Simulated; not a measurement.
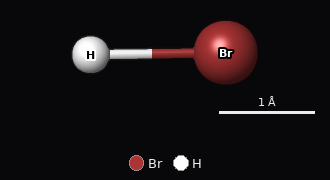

The starting structure (ball-and-stick view, seen on its broad side).

## Geometry relaxation of HBr

The run: geometry relaxation of HBr. Method and program: RKS PBE0-D4/def2-TZVP.

Figures and captions count atoms from 1; the log counts them from 0 in places.

### Input file
```yaml
crystal:
  periodic: [false, false, false]
  atoms:
    - {symbol: Br, position_ang: [-0.579441, 1.036971, 2.975837]}
    - {symbol: H, position_ang: [0.068815, 0.799421, 1.721036]}
basis:
  gaussian: {orbitals: def2-TZVP}
hamiltonian: {xc: pbe0, dispersion: d4}
relax: {f_tol: 0.005, max_steps: 200}
```

Run on 4 threads of Arm Neoverse V2, 23 GiB of memory available, shared host.

Command:
```bash
dft run in.yaml --threads 4 --pin off --events-out ev --progress --plain --max-ram 9574MiB
```

### What the program printed
```
Functional definition: PBE0
  name "PBE0"
  cite "Adamo & Barone, J. Chem. Phys. 110, 6158 (1999) doi:10.1063/1.478522"
  cite "Perdew, Burke & Ernzerhof, Phys. Rev. Lett. 77, 3865 (1996) doi:10.1103/PhysRevLett.77.3865"
  parent pbe
  parameter a = 0.25
  parameter kappa = 0.804
  parameter beta = 0.06672455060314922
  exchange = (1 - a)*pbe_x(kappa = kappa, mu = beta*pi^2/3) + a*exact_x
  correlation = pbe_c(beta = beta)
457 factors; their error is unknown
mean field evaluation 1: about -70054.0274 eV, gradient 6.5e0 eV
mean field evaluation 2: about -70054.0929 eV, gradient 3.6e0 eV
mean field evaluation 4: about -70054.1303 eV, gradient 6.9e-2 eV
mean field evaluation 8: about -70054.5710 eV, gradient 4.7e-3 eV
mean field -70054.57104489 eV, -2574.4580012059 hartree, gradient 2.3e-5 eV, S^2 0.000000; 0 other end points of the search recorded, 0 dependent functions left out
the calculation of the forces begins
reference -70054.57106218 eV, -2574.4580018412 hartree; 18, 18 occupied and 36, 36 virtual orbitals, 457 factors
relax step   1: F+E_penalty+E_count = -70054.57656807 eV  Δ(F+E_penalty+E_count) = +0.000e0 eV  max|allowed force component| = 2.582e-1 eV/Å  Δτ_max = 0.0000 Å  (23 SCF iters, accepted)
these checks for a lower state are left out or cut short: starts, cluster_reference, orbital_swaps, neighbouring_geometries, increment
457 factors; their error is unknown
mean field evaluation 16: about -70054.1321 eV, gradient 4.1e-4 eV
mean field -70054.57273182 eV, -2574.4580631996 hartree, gradient 9.2e-6 eV, S^2 0.000000; 0 other end points of the search recorded, 0 dependent functions left out
the calculation of the forces begins
reference -70054.57274910 eV, -2574.4580638346 hartree; 18, 18 occupied and 36, 36 virtual orbitals, 457 factors
relax step   2: F+E_penalty+E_count = -70054.57825179 eV  Δ(F+E_penalty+E_count) = -1.684e-3 eV  max|allowed force component| = 4.443e-2 eV/Å  Δτ_max = 0.0048 Å  (29 SCF iters, accepted)
these checks for a lower state are left out or cut short: starts, cluster_reference, orbital_swaps, neighbouring_geometries, increment
457 factors; their error is unknown
mean field -70054.57278216 eV, -2574.4580650495 hartree, gradient 9.1e-6 eV, S^2 0.000000; 0 other end points of the search recorded, 0 dependent functions left out
the calculation of the forces begins
reference -70054.57279944 eV, -2574.4580656844 hartree; 18, 18 occupied and 36, 36 virtual orbitals, 457 factors
relax step   3: F+E_penalty+E_count = -70054.57830147 eV  Δ(F+E_penalty+E_count) = -4.968e-5 eV  max|allowed force component| = 4.405e-4 eV/Å  Δτ_max = 0.0010 Å  (29 SCF iters, accepted)
457 factors; their error is unknown
mean field evaluation 32: about -70054.1322 eV, gradient 1.2e-4 eV
```

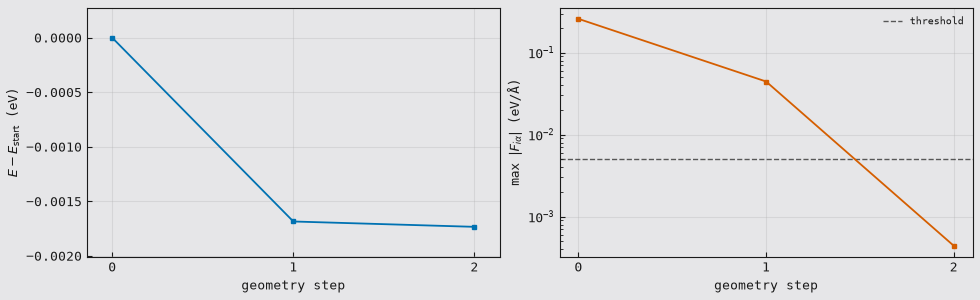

Progress of the relaxation, step by step (the first geometry is step 0 here and step 1 in the log). After 2 geometry steps the energy has fallen by 0.002 eV. The largest force component goes from 0.26 to 0.00044 eV/Å. The largest moves after the best rigid fit, 0.006 Å, are those of Br1 and H2. By element the largest moves are Br 0.006 Å, H 0.006 Å. Distances before and after: Br1–H2 1.432 → 1.421 Å. (Atoms are counted from 1 in the order of the input.)

```
mean field -70054.57278216 eV, -2574.4580650495 hartree, gradient 9.1e-6 eV, S^2 0.000000; 1 other end points of the search recorded, 0 dependent functions left out
the calculation of the forces begins
reference -70054.57279944 eV, -2574.4580656844 hartree; 18, 18 occupied and 36, 36 virtual orbitals, 457 factors
Total energy: -70054.57831875 eV, -2574.4582685154 hartree
Atom 0 at    -0.576800     1.036003     2.970725 Å, force    -0.000228     0.000083     0.000441 eV/Å
Atom 1 at     0.066174     0.800389     1.726148 Å, force     0.000228    -0.000083    -0.000441 eV/Å
Dipole moment:     0.089773    -0.032897    -0.173770 e Å
```

### Trajectory as extended XYZ (Å, eV, eV/Å), 3 frames, from step=1 to step=3
```
2
Properties=species:S:1:pos:R:3:forces:R:3 step=1 energy=-70054.57657
Br   -0.5794    1.0370    2.9758    0.1334  -0.0489  -0.2582
H     0.0688    0.7994    1.7210   -0.1334   0.0489   0.2582
2
Properties=species:S:1:pos:R:3:forces:R:3 step=2 energy=-70054.57825
Br   -0.5772    1.0362    2.9716    0.0230  -0.0084  -0.0444
H     0.0666    0.8002    1.7253   -0.0230   0.0084   0.0444
2
Properties=species:S:1:pos:R:3:forces:R:3 step=3 energy=-70054.57830
Br   -0.5768    1.0360    2.9707   -0.0002   0.0001   0.0004
H     0.0662    0.8004    1.7261    0.0002  -0.0001  -0.0004
```

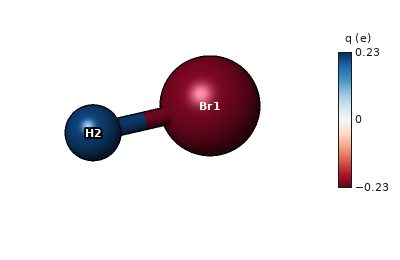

Mulliken charges, as the colour of each atom (ball-and-stick view, seen at a tilt; atoms are numbered from 1 in the order of the input). By element: Br −0.22 and H +0.22 e.

### Results in brief

| quantity | value |
| --- | --- |
| outcome | converged |
| total energy | −70054.5783 eV |
| mean-field energy | −70054.5728 eV |
| dispersion energy | −0.0055 eV |
| SCF solution under orbital rotations | stable |
| largest force (length of the vector) at the end | 0.001 eV/Å |
| dipole moment | 0.95 D |
| wall time | 0.8 s (CPU time 2.4 s) |
| peak memory | 0.44 GiB |
